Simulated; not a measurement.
**V_Li (+1) in a 64-atom cell of LiF (Fm-3m)**

Aim: the structure, spin and electronic states of V_Li in LiF (Fm-3m) with charge +1. The model is a cell of 64 host atoms with 1 Li taken out.

Main program and level: unnamed code; plane-wave PAW DFT, PBEsol; relaxation and single points of a defect supercell at fixed charge in a uniform background.

## (1) Starting point

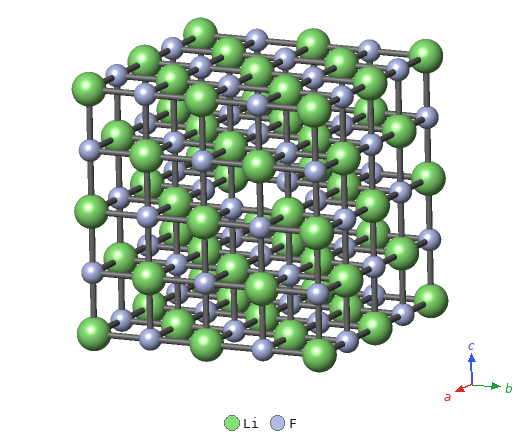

The starting structure, seen slightly off an axis (lithium green, fluorine light blue). Some periodic images of atoms are drawn too.

The cell holds 63 atoms: 31 Li and 32 F. Cell: a = 8.013 Å, b = 8.013 Å, c = 8.013 Å, α = 90.0°, β = 90.0°, γ = 90.0°. It derives from LiF (space group Fm-3m). Nearest the centre at fractional (0.500, 0.500, 0.500): F31 at 2.00 Å, F62 at 2.00 Å, F61 at 2.00 Å, F60 at 2.00 Å, F53 at 2.00 Å, F46 at 2.00 Å, Li19 at 2.83 Å, Li12 at 2.83 Å. The cell carries charge +1.

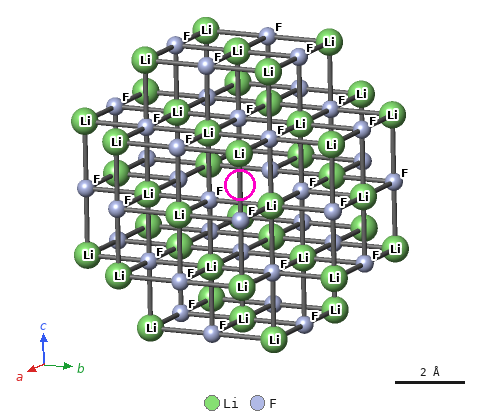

The atoms within 5 Å of the centre. A ring marks the centre wherever it is empty.

As a file:

```xyz
63
Lattice="8.0132 0.0000 0.0000 0.0000 8.0132 0.0000 0.0000 0.0000 8.0132" Properties=species:S:1:pos:R:3 pbc="T T T"
Li    0.0000    0.0000    0.0000
Li    0.0000    2.0033    2.0033
Li    2.0033    0.0000    2.0033
Li    2.0033    2.0033    0.0000
F     0.0000    0.0000    2.0033
F     0.0000    2.0033    0.0000
F     2.0033    0.0000    0.0000
F     2.0033    2.0033    2.0033
Li    0.0000    0.0000    4.0066
Li    0.0000    2.0033    6.0099
Li    2.0033    0.0000    6.0099
Li    2.0033    2.0033    4.0066
F     0.0000    0.0000    6.0099
F     0.0000    2.0033    4.0066
F     2.0033    0.0000    4.0066
F     2.0033    2.0033    6.0099
Li    0.0000    4.0066    0.0000
Li    0.0000    6.0099    2.0033
Li    2.0033    4.0066    2.0033
Li    2.0033    6.0099    0.0000
F     0.0000    4.0066    2.0033
F     0.0000    6.0099    0.0000
F     2.0033    4.0066    0.0000
F     2.0033    6.0099    2.0033
Li    0.0000    4.0066    4.0066
Li    0.0000    6.0099    6.0099
Li    2.0033    4.0066    6.0099
Li    2.0033    6.0099    4.0066
F     0.0000    4.0066    6.0099
F     0.0000    6.0099    4.0066
F     2.0033    4.0066    4.0066
F     2.0033    6.0099    6.0099
Li    4.0066    0.0000    0.0000
Li    4.0066    2.0033    2.0033
Li    6.0099    0.0000    2.0033
Li    6.0099    2.0033    0.0000
F     4.0066    0.0000    2.0033
F     4.0066    2.0033    0.0000
F     6.0099    0.0000    0.0000
F     6.0099    2.0033    2.0033
Li    4.0066    0.0000    4.0066
Li    4.0066    2.0033    6.0099
Li    6.0099    0.0000    6.0099
Li    6.0099    2.0033    4.0066
F     4.0066    0.0000    6.0099
F     4.0066    2.0033    4.0066
F     6.0099    0.0000    4.0066
F     6.0099    2.0033    6.0099
Li    4.0066    4.0066    0.0000
Li    4.0066    6.0099    2.0033
Li    6.0099    4.0066    2.0033
Li    6.0099    6.0099    0.0000
F     4.0066    4.0066    2.0033
F     4.0066    6.0099    0.0000
F     6.0099    4.0066    0.0000
F     6.0099    6.0099    2.0033
Li    4.0066    6.0099    6.0099
Li    6.0099    4.0066    6.0099
Li    6.0099    6.0099    4.0066
F     4.0066    4.0066    6.0099
F     4.0066    6.0099    4.0066
F     6.0099    4.0066    4.0066
F     6.0099    6.0099    6.0099
```

The host's dielectric constants go in as inputs: 2.09 for the electrons alone, 9.46 with the ions, from a response run on this crystal (DFPT, PBEsol) at that run's own cell.

The cell's shortest repeat is 8.0 Å.

The run is spin-polarised, with the moment locked to 2 μB.

## (2) Geometry, PBEsol

Random displacements of about 0.05 Å break the site symmetry at the start, so that the relaxation can reach a distorted minimum if there is one. Forces are taken at one point at (¼, ¼, ¼). The cell holds 1 electron fewer than the neutral one, with a uniform background that keeps it neutral on the whole. The moment is locked at 2 μB to get this spin state; other moments, where tried, are runs of their own.

qp1_M2.relax/input.yaml reads:

```yaml
crystal:
  lattice:
    - [4.0065877, 0.0, 0.0]
    - [0.0, 4.0065877, 0.0]
    - [0.0, 0.0, 4.0065877]
  atoms:
    - { symbol: Li, position: [0.0, 0.0, 0.0] }
    - { symbol: Li, position: [0.0, 0.5, 0.5] }
    - { symbol: Li, position: [0.5, 0.0, 0.5] }
    - { symbol: Li, position: [0.5, 0.5, 0.0] }
    - { symbol: F, position: [0.0, 0.0, 0.5] }
    - { symbol: F, position: [0.0, 0.5, 0.0] }
    - { symbol: F, position: [0.5, 0.0, 0.0] }
    - { symbol: F, position: [0.5, 0.5, 0.5] }
  supercell: [2, 2, 2]
  defects: [{ vacancy: 56 }]
total_charge: 1
basis:
  ecutwfc: 420
  xc_grid: 2
hamiltonian:
  xc: pbesol
  pseudopotentials: { kind: paw, paw: { folder: soft_1 }, xc_functional: pbe }
kpoints:
  mp_grid: { grid: [1, 1, 1], shift: [0.25, 0.25, 0.25] }
magnetization:
  spin_polarized: true
  initial_magnetization: 2
  spin_locking: { lock_magnetization: hard }
scf:
  occupations: { method: fixed }
  max_iter: 60
output:
  forces: true
  charged_corrections: { epsilon: 2.09, static_epsilon: 9.46 }
relax:
  f_tol: 0.02
  max_steps: 80
  random_displacement: { amplitude: 0.05, seed: 3713 }
checkpoint:
  write: "../qp1_M2.relax.run"
  compress: false
  write_wavefunctions: true
  write_every: 100000
```

Launch:

```console
> dft run input.yaml --threads 4 --pin off --max-ram 7536MiB --backend cpu --events-out ev --progress --plain --runs-dir out
```

Numbers of over 12 decimals in the logs are rounded to 6 here.

Output:

```text
[... repeated set-up lines and file paths are left out, and long positions are rounded to six places ...]
Engine: dft, aarch64-unknown-linux-gnu
Pseudopotentials: kind: paw
Pseudopotential: Li, paw, valence charge 3, recommended cutoff 420 eV (normal), soft_1/Li.paw
Pseudopotential: F, paw, valence charge 7, recommended cutoff 420 eV (normal), soft_1/F.paw
Functional definition: PBEsol
  exchange = pbesol_x
  correlation = pbesol_c
Crystal: 63 atoms, lattice volume = 514.534 Å³
Basis set: ecut = 420 eV, 10059 PW (Γ), exchange–correlation on 108×108×108 points (8 copies of the dense FFT grid, shifted against one another)
Bands: 222, of which v1, the nominal top of the filled ones, is band 158 counted from 1 (157 counted from 0)
Symmetry: 1 space group operations
k-points: 1
Non-local potential: Li, projectors of the file, l = 0: 3, l = 1: 2, l = 2: 1
Non-local potential: F, projectors of the file, l = 0: 2, l = 1: 2, l = 2: 1
PAW form: soft (Blöchl's): semilocal exchange-correlation on the pseudo side does not see the compensation charge
PAW frozen core: F, regenerated for the run's functional, and the local potential with it (the file was generated under x = pbe(κ = 0.804, μ = 0.219515), c = pbe(β = 0.066725))
PAW one-centre angular grid: Li, 110 points (default); XC on 64 Gauss nodes
PAW one-centre angular grid: F, 110 points (default); XC on 64 Gauss nodes
Initial density: superposition of atomic densities (chi_scale 0.1, normalization cell, long waves kept (reshape's long-wave potential 0.29 eV rms))
Starting moments: Σ|m| = 2 μB on 63 of 63 sites
Initial wavefunctions: pseudopotential atomic-orbital guess
Functional: x = pbesol(κ = 0.804, μ = 0.123457), c = pbesol(β = 0.046)
SCF iter   1: F=—  HF=-31999.767557 eV  |F-HF|=—  |Δ(HF+E_count)|=         —  Δρ=5.01e-2 (↑2.70e-2 ↓5.01e-2)  dr2=2.10e1  dr2_m=1.63e0  M=2.000 μB ∫|m|=2.066 μB  β_m=0.30  ethr=3.10e-3  ⟨swp⟩=5.0  Hψ=1384  notcnv=0  defer=114
preconditioner: auto → Resta (q_TF=auto, 2.515 Å⁻¹)  ε∞=2.8  [insulator: Δε(μ)=0.093 eV  Ē_g=19.678 eV  n_scr=146 (ndim 8)  ℏωp=26.1 eV  f_vac=0.000  ε∞_Penn≈2.8]
spin=Collinear: Resta preconditioning applied to the charge; magnetization (m = ρ↑ − ρ↓) channel mixes plain (no charge-response kernel on spin).
SCF iter   2: F=—  HF=-31999.800088 eV  |F-HF|=—  |Δ(HF+E_count)|=   3.25e-2  Δρ=4.54e-2 (↑2.09e-2 ↓4.54e-2)  dr2=1.49e1  dr2_m=1.76e0  M=2.000 μB ∫|m|=2.100 μB  β_m=0.38  ethr=3.10e-3  ⟨swp⟩=2.0  Hψ=631  notcnv=0  defer=119
SCF iter   3: F=—  HF=-32001.117712 eV  |F-HF|=—  |Δ(HF+E_count)|=    1.32e0  Δρ=4.38e-2 (↑1.68e-2 ↓4.38e-2)  dr2=1.33e1  dr2_m=1.62e0  M=2.000 μB ∫|m|=2.118 μB  β_m=0.35  ethr=3.10e-3  ⟨swp⟩=2.0  Hψ=724  notcnv=0  defer=119
SCF iter   4: F=—  HF=-32001.084725 eV  |F-HF|=—  |Δ(HF+E_count)|=   3.30e-2  Δρ=3.40e-2 (↑7.68e-3 ↓3.40e-2)  dr2=8.55e0  dr2_m=1.12e0  M=2.000 μB ∫|m|=2.210 μB  β_m=0.49  ethr=3.10e-3  ⟨swp⟩=2.0  Hψ=433  notcnv=0  defer=120
SCF iter   5: F=—  HF=-32000.735703 eV  |F-HF|=—  |Δ(HF+E_count)|=   3.49e-1  Δρ=2.57e-2 (↑7.42e-3 ↓2.57e-2)  dr2=4.47e0  dr2_m=6.13e-1  M=2.000 μB ∫|m|=2.130 μB  β_m=0.43  ethr=2.71e-3  ⟨swp⟩=2.0  Hψ=483  notcnv=0  defer=118
SCF iter   6: F=—  HF=-32000.734275 eV  |F-HF|=—  |Δ(HF+E_count)|=   1.43e-3  Δρ=3.00e-2 (↑4.34e-3 ↓3.00e-2)  dr2=5.51e0  dr2_m=9.16e-1  M=2.000 μB ∫|m|=2.175 μB  β_m=0.31  ethr=1.42e-3  ⟨swp⟩=2.0  Hψ=337  notcnv=0  defer=122
SCF iter   7: F=—  HF=-32000.385831 eV  |F-HF|=—  |Δ(HF+E_count)|=   3.48e-1  Δρ=1.25e-2 (↑2.32e-3 ↓1.25e-2)  dr2=6.91e-1  dr2_m=1.72e-1  M=2.000 μB ∫|m|=2.117 μB  β_m=0.33  ethr=1.42e-3  ⟨swp⟩=2.0  Hψ=401  notcnv=0  defer=117
SCF iter   8: F=—  HF=-32000.403906 eV  |F-HF|=—  |Δ(HF+E_count)|=   1.81e-2  Δρ=1.46e-2 (↑1.75e-3 ↓1.46e-2)  dr2=9.74e-1  dr2_m=2.45e-1  M=2.000 μB ∫|m|=2.135 μB  β_m=0.30  ethr=2.19e-4  ⟨swp⟩=2.0  Hψ=398  notcnv=0  defer=124
SCF iter   9: F=—  HF=-32000.387976 eV  |F-HF|=—  |Δ(HF+E_count)|=   1.59e-2  Δρ=7.26e-3 (↑1.83e-3 ↓7.26e-3)  dr2=2.75e-1  dr2_m=5.97e-2  M=2.000 μB ∫|m|=2.121 μB  β_m=0.29  ethr=2.19e-4  ⟨swp⟩=2.0  Hψ=335  notcnv=0  defer=124
SCF iter  10: F=—  HF=-32000.397264 eV  |F-HF|=—  |Δ(HF+E_count)|=   9.29e-3  Δρ=1.05e-2 (↑1.26e-3 ↓1.05e-2)  dr2=6.18e-1  dr2_m=1.25e-1  M=2.000 μB ∫|m|=2.128 μB  β_m=0.23  ethr=8.69e-5  ⟨swp⟩=2.0  Hψ=335  notcnv=0  defer=124
SCF iter  11: F=—  HF=-32000.388561 eV  |F-HF|=—  |Δ(HF+E_count)|=   8.70e-3  Δρ=8.03e-3 (↑1.00e-3 ↓8.03e-3)  dr2=2.99e-1  dr2_m=7.17e-2  M=2.000 μB ∫|m|=2.131 μB  β_m=0.19  ethr=8.69e-5  ⟨swp⟩=2.0  Hψ=335  notcnv=0  defer=124
SCF iter  12: F=—  HF=-32000.381320 eV  |F-HF|=—  |Δ(HF+E_count)|=   7.24e-3  Δρ=5.69e-3 (↑7.99e-4 ↓5.69e-3)  dr2=1.89e-1  dr2_m=3.55e-2  M=2.000 μB ∫|m|=2.128 μB  β_m=0.17  ethr=8.69e-5  ⟨swp⟩=1.5  Hψ=333  notcnv=0  defer=114
SCF iter  13: F=—  HF=-32000.379134 eV  |F-HF|=—  |Δ(HF+E_count)|=   2.19e-3  Δρ=4.66e-3 (↑5.37e-4 ↓4.66e-3)  dr2=1.10e-1  dr2_m=2.59e-2  M=2.000 μB ∫|m|=2.127 μB  β_m=0.15  ethr=5.99e-5  ⟨swp⟩=1.5  Hψ=332  notcnv=0  defer=113
SCF iter  14: F=—  HF=-32000.378708 eV  |F-HF|=—  |Δ(HF+E_count)|=   4.26e-4  Δρ=2.65e-3 (↑4.02e-4 ↓2.65e-3)  dr2=2.95e-2  dr2_m=8.89e-3  M=2.000 μB ∫|m|=2.126 μB  β_m=0.15  ethr=3.47e-5  ⟨swp⟩=1.0  Hψ=331  notcnv=0  defer=113
SCF iter  15: F=—  HF=-32000.378832 eV  |F-HF|=—  |Δ(HF+E_count)|=   1.25e-4  Δρ=1.49e-3 (↑3.20e-4 ↓1.49e-3)  dr2=9.31e-3  dr2_m=2.69e-3  M=2.000 μB ∫|m|=2.129 μB  β_m=0.15  ethr=9.33e-6  ⟨swp⟩=1.5  Hψ=332  notcnv=0  defer=118
SCF iter  16: F=—  HF=-32000.380140 eV  |F-HF|=—  |Δ(HF+E_count)|=   1.31e-3  Δρ=3.46e-3 (↑2.90e-4 ↓3.46e-3)  dr2=6.12e-2  dr2_m=1.40e-2  M=2.000 μB ∫|m|=2.130 μB  β_m=0.11  ethr=2.95e-6  ⟨swp⟩=1.0  Hψ=444  notcnv=0  defer=115  recentre
SCF iter  17: F=—  HF=-32000.379700 eV  |F-HF|=—  |Δ(HF+E_count)|=   4.40e-4  Δρ=7.08e-4 (↑2.45e-4 ↓7.08e-4)  dr2=2.06e-3  dr2_m=6.24e-4  M=2.000 μB ∫|m|=2.129 μB  β_m=0.17  ethr=2.95e-6  ⟨swp⟩=1.0  Hψ=331  notcnv=0  defer=115
SCF iter  18: F=—  HF=-32000.379927 eV  |F-HF|=—  |Δ(HF+E_count)|=   2.28e-4  Δρ=1.67e-3 (↑1.39e-4 ↓1.67e-3)  dr2=1.21e-2  dr2_m=3.28e-3  M=2.000 μB ∫|m|=2.129 μB  β_m=0.09  ethr=6.52e-7  ⟨swp⟩=1.0  Hψ=331  notcnv=0  defer=117  recentre
SCF iter  19: F=—  HF=-32000.379796 eV  |F-HF|=—  |Δ(HF+E_count)|=   1.31e-4  Δρ=5.24e-4 (↑1.11e-4 ↓5.24e-4)  dr2=1.22e-3  dr2_m=3.26e-4  M=2.000 μB ∫|m|=2.129 μB  β_m=0.10  ethr=6.52e-7  ⟨swp⟩=1.0  Hψ=331  notcnv=0  defer=119
SCF iter  20: F=—  HF=-32000.379811 eV  |F-HF|=—  |Δ(HF+E_count)|=   1.52e-5  Δρ=1.37e-4 (↑6.41e-5 ↓1.37e-4)  dr2=7.62e-5  dr2_m=2.47e-5  M=2.000 μB ∫|m|=2.129 μB  β_m=0.17  ethr=3.85e-7  ⟨swp⟩=1.0  Hψ=331  notcnv=0  defer=124
[...]
SCF 1 converged in 30 iterations: F = -32000.379816 eV  dr2 = 2.10e-7
  greatest PAW one-centre occupation: 1.000 electrons in one spin orbital (limit 2), on the Li atom at site 25 (counted from 0), in its partial waves of l = 0
relax step   1: F+E_penalty+E_count = -32000.37981607 eV  Δ(F+E_penalty+E_count) = +0.000e0 eV  max|allowed force component| = 5.766e-1 eV/Å  Δτ_max = 0.0000 Å  (30 SCF iters, dr2 threshold 1.00e-5 eV, accepted)
[... the SCF cycles and remarks between the steps are left out from here to the last step ...]
relax step   2: F+E_penalty+E_count = -32000.63664042 eV  Δ(F+E_penalty+E_count) = -2.568e-1 eV  max|allowed force component| = 3.590e-1 eV/Å  Δτ_max = 0.0624 Å  (46 SCF iters, dr2 threshold 2.08e-5 eV, accepted)
relax step   3: F+E_penalty+E_count = -32000.91234936 eV  Δ(F+E_penalty+E_count) = -2.757e-1 eV  max|allowed force component| = 9.438e-2 eV/Å  Δτ_max = 0.0889 Å  (41 SCF iters, dr2 threshold 8.06e-6 eV, accepted)
relax step   4: F+E_penalty+E_count = -32000.93435503 eV  Δ(F+E_penalty+E_count) = -2.201e-2 eV  max|allowed force component| = 2.362e-2 eV/Å  Δτ_max = 0.0287 Å  (37 SCF iters, dr2 threshold 6.16e-7 eV, accepted)
relax step   5: F+E_penalty+E_count = -32000.93713648 eV  Δ(F+E_penalty+E_count) = -2.781e-3 eV  max|allowed force component| = 1.785e-2 eV/Å  Δτ_max = 0.0093 Å  (45 SCF iters, accepted)
relax step   6: F+E_penalty+E_count = -32000.93665262 eV  Δ(F+E_penalty+E_count) = +4.839e-4 eV  max|allowed force component| = 1.821e-2 eV/Å  Δτ_max = 0.0177 Å  (34 SCF iters, rejected (line search))
Initial density: read from a saved state, or passed on in memory by an earlier SCF of this step, an earlier step, the calling program or the single point that the run made first
iter 1 solved again at ethr=3.18e-8 eV; its pass at ethr=3.10e-3 eV (dr2=1.01e-4 eV) is discarded
SCF iter   1: F=—  HF=-32000.936374 eV  |F-HF|=—  |Δ(HF+E_count)|=         —  Δρ=1.05e-6 (↑1.82e-7 ↓1.05e-6)  dr2=4.92e-9  dr2_m=1.31e-9  M=2.000 μB ∫|m|=2.130 μB  β_m=0.30  ethr=3.18e-8  ⟨swp⟩=3.0  Hψ=2260  notcnv=0  defer=122
eigensolver tolerance schedule: the retry pair's looser diagonalisation over-reported the residual by 20444.36 of it (diagonalisation noise at 0.27 of the residual, at the tolerance the schedule requests for it); [...]
SCF iter   2: F=—  HF=-32000.937137 eV  |F-HF|=—  |Δ(HF+E_count)|=   7.63e-4  Δρ=4.14e-5 (↑2.21e-7 ↓4.14e-5)  dr2=8.72e-6  dr2_m=2.01e-6  M=2.000 μB ∫|m|=2.130 μB  β_m=0.30  ethr=1.56e-12  ⟨swp⟩=4.0  Hψ=1122  notcnv=0
SCF iter   3: F=—  HF=-32000.937136 eV  |F-HF|=—  |Δ(HF+E_count)|=   2.35e-8  Δρ=1.48e-5 (↑1.31e-7 ↓1.48e-5)  dr2=1.12e-6  dr2_m=2.58e-7  M=2.000 μB ∫|m|=2.130 μB  β_m=0.16  ethr=1.56e-12  ⟨swp⟩=2.0  Hψ=526  notcnv=0  defer=116
SCF iter   4: F=-32000.937136 eV  HF=-32000.937136 eV  |F-HF|=5.75e-10  |Δ(HF+E_count)|=   3.89e-9  Δρ=4.69e-7 (↑1.12e-7 ↓4.69e-7)  dr2=8.08e-10  dr2_m=2.79e-10  M=2.000 μB ∫|m|=2.130 μB  ethr=1.56e-12  ⟨swp⟩=1.0  Hψ=786  notcnv=0
SCF 7 converged in 4 iterations: F = -32000.937136 eV  dr2 = 8.08e-10
relax step   7: F+E_penalty+E_count = -32000.93713648 eV  Δ(F+E_penalty+E_count) = +1.019e-10 eV  max|allowed force component| = 1.785e-2 eV/Å  Δτ_max = 0.0000 Å  (4 SCF iters, accepted)
NSCF: frozen V_eff on 1 k-points
the search or the solves at the SCF's close seem to have found levels that the self-consistency loop had missed (the run counts 2). By its estimate they hold under 1e-12 electrons; where the run keeps them, the occupations were computed again with them
SCF converged after 4 iterations
Magnetization: 2.0000 μB (159.0000 up, 157.0000 down)
Absolute magnetization: 2.1297 μB (∫|ρ↑−ρ↓|, with the PAW one-centre terms)
Spin contamination: 0.0009 ħ² per cell (⟨S²⟩ above its minimum at these occupations)
Per-site moments (μB) at R_I (Å): [(-0.000157639, 0.825874), (-0.000339274, 0.823981), (-0.000341101, 0.824006), [... 60 left out ...]
Free energy (F): -32000.937136 eV
Harris-Foulkes:  -32000.937136 eV  (|F-HF|=5.75e-10)
Internal energy: -32000.937136 eV  (E = F + TS)
E sigma→0 (E₀):  -32000.937136 eV
Fermi energy:    0.770188 (↑ 0.627949, ↓ 0.770188) eV
--- Per-component energies (eV) ---
  E_band       = -3716.107740
  E_kinetic    = 6858.819411
  E_local      = -20804.654110  (includes V_loc(G=0)·N_el)
  E_nonlocal   = 2199.361971
  E_hartree    = 7192.285162
  E_xc         = -2723.384486
  E_vxc        = -3517.635629  (∫ρ·V_xc dr)
  E_paw        = -7041.065717  (= ΣΔE_a)
  E_vpaw       = -2836.600774  (= ΣTr[D̂ρ^β])
  E_aug_tail   = 0.030924  (compensation charges beyond the density's cutoff)
  E_ewald      = -17683.688456
  E_core_change = 1.358165  (= ΣΔE_core)
  E_smearing   = -0.000000  (= −TS)
  E_closure    = -0.000000  (closes the sum)
  E_deformation_potential = 15.464402  (in the stress; not in F)
  Σ components = -32000.937136   (vs F -32000.937136, Δ=0.00e0)
--- Forces (eV/Å), atoms counted from 1 ---
  atom   1  Li     0.00023635     0.00024344     0.00009530
  atom   2  Li    -0.01142223    -0.00798668    -0.00870518
  [... 9 atoms left out ...]
  atom  12  Li     0.00257096     0.00164929     0.01781289
  [... 6 atoms left out ...]
  atom  19  Li     0.00530432     0.01545835     0.00671400
  [... 11 atoms left out ...]
  atom  31  F     -0.00048906    -0.00326659    -0.00452690
  [... 10 atoms left out ...]
  atom  42  Li    -0.00177140     0.00208425    -0.00122893
  [... 1 atom left out ...]
  atom  44  Li    -0.00119718     0.00190545    -0.00062606
  [... 1 atom left out ...]
  atom  46  F     -0.00329904    -0.00032481    -0.00257964
  [... 6 atoms left out ...]
  atom  53  F     -0.00589511    -0.00395529    -0.00043877
  [... 6 atoms left out ...]
  atom  60  F      0.00351059     0.00259446    -0.00023606
  atom  61  F      0.00350497     0.00109721     0.00359304
  atom  62  F      0.00007688     0.00277382     0.00435384
  [... 1 atom left out ...]
  max |Σ_I F_I| component: 7.07e-5 eV/Å
--- Charged-cell corrections in eV (Makov–Payne, q = +1.000 e, ε = 9.460) ---
  F (periodic)     = -32000.937136  (uncorrected; the corrections below are reported, never added to it)
  E_corr1          = +0.269483  (monopole, q²α_M/2εL)
  F Makov-Payne    = -32000.667654  (F + E_corr1; no measured alignment; for a localised charge, not one spread in a band: unchecked)
  no potential alignment in this run, which stands beside a crystal: run the host's input off dft write-host-input, and read the two finished runs by dft place-levels (neither reads a slab, a wire or a sheet, whose cell leaves a vacuum)
--- Band table (eV) ---
  k-point 0 ↑: bands = ["-39.3042", "-39.2892", "-39.2844", "-39.2838", [... 214 left out ...] "17.8927", "18.6031", "18.6054", "18.6648"]
  k-point 0 ↓: bands = ["-39.3051", "-39.2902", "-39.2854", "-39.2848", [... 214 left out ...] "17.9097", "18.6093", "18.6115", "18.6769"]
--- Relaxed structure (7 steps of the walk, 6 accepted, 0 SCFs on fresh bases) ---
  F+E_penalty+E_count = -32000.93713648 eV   max|allowed force component| = 1.785e-2 eV/Å
  atoms:
    - { symbol: Li, position: [0.000367, -0.000649, 0.000158] }
    - { symbol: Li, position: [-0.000227, 0.249818, 0.250737] }
    [... 9 atoms left out ...]
    - { symbol: Li, position: [0.256751, 0.255733, 0.499889] }
    [... 6 atoms left out ...]
    - { symbol: Li, position: [0.256440, 0.499312, 0.256155] }
    [... 11 atoms left out ...]
    - { symbol: F, position: [0.238968, 0.499537, 0.500249] }
    [... 10 atoms left out ...]
    - { symbol: Li, position: [0.500497, 0.256297, 0.743275] }
    [... 1 atom left out ...]
    - { symbol: Li, position: [0.743433, 0.256327, 0.500192] }
    [... 1 atom left out ...]
    - { symbol: F, position: [0.500566, 0.237970, 0.500216] }
    [... 6 atoms left out ...]
    - { symbol: F, position: [0.500505, 0.499528, 0.238654] }
    [... 6 atoms left out ...]
    - { symbol: F, position: [0.500305, 0.499231, 0.761730] }
    - { symbol: F, position: [0.500173, 0.760677, 0.500078] }
    - { symbol: F, position: [0.761815, 0.499204, 0.500088] }
    [... 1 atom left out ...]
```

It took 3.4 min on 4 threads of Arm Neoverse V1, shared host; peak memory 1.5 GiB; 13 min of CPU time.

(Continued in part 2 of 2.)

[Logs are printed without paths, hosts, clocks, repeated set-up lines and the standing remarks that a program may print on its own settings, such as how far it seeks lower states.]

[Hosts, paths, dates, database ids (printed as entryN), source tags and the programs' standing remarks are cut or masked in the printed files.]

[A defect's name tells the site on which it was built; relaxed atoms can leave that site.]

[For some hosts the program warned that the k-mesh of the response run may be too coarse for force constants and the static dielectric constant; such warnings are not shown here.]
